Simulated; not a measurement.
# LuP: phonon dispersion

LuP, cubic, space group Fm3̄m (No. 225), with a = 5.391 Å. Frequencies computed with LDA from force constants that density-functional perturbation theory gave on 4 × 4 × 4 wavevectors (a plane-wave cutoff of 420 eV and 12 × 12 × 12 k-points), at the computed lattice constants. Acoustic and optical branches have colours of their own. The density of states is smoothed a little.

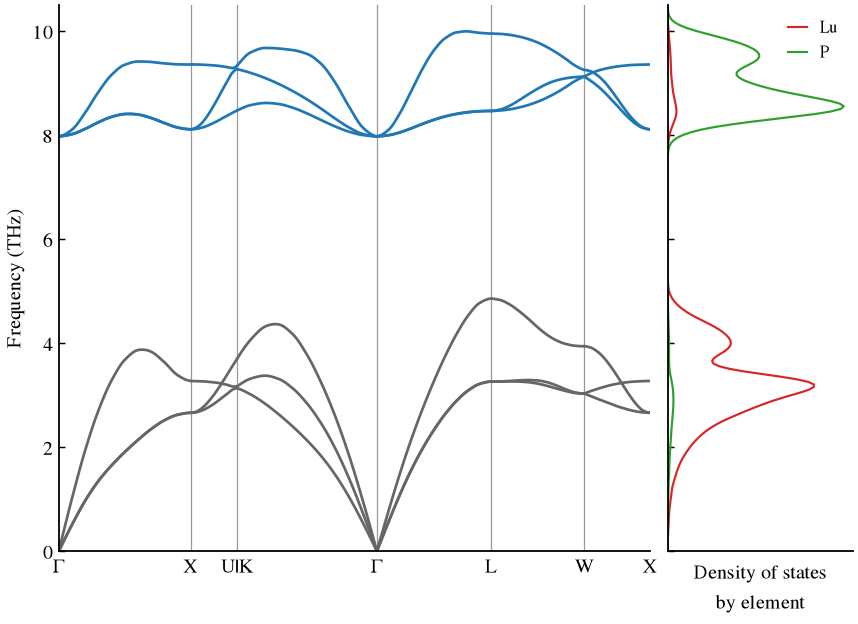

The highest frequency on these lines is 10.00 THz, between L and Γ, about 20 % of the way from L. A gap from 4.86 to 7.98 THz parts the acoustic from the optical branches. Under the gap Lu carries about 95 % of the kinetic energy, over it P carries about 95 %. The density of states peaks near 8.54 THz; half of all modes lie below 4.86 THz. The slopes of the acoustic branches next to Γ give speeds of sound towards X of 2.8 km/s for the two transverse waves and 5.5 km/s for the longitudinal one. The zero-point energy comes to 37.6 meV per atom.

The structure is taken as given: this run doesn't tell whether it is the form that the compound takes at room conditions.

Cost of the run (DFPT phonons, LDA, LuP, 2 atoms, k-mesh 12×12×12, cutoff 420 eV, q-mesh 4×4×4): 11 min of wall time on 4 threads of Arm Neoverse N1, shared host.
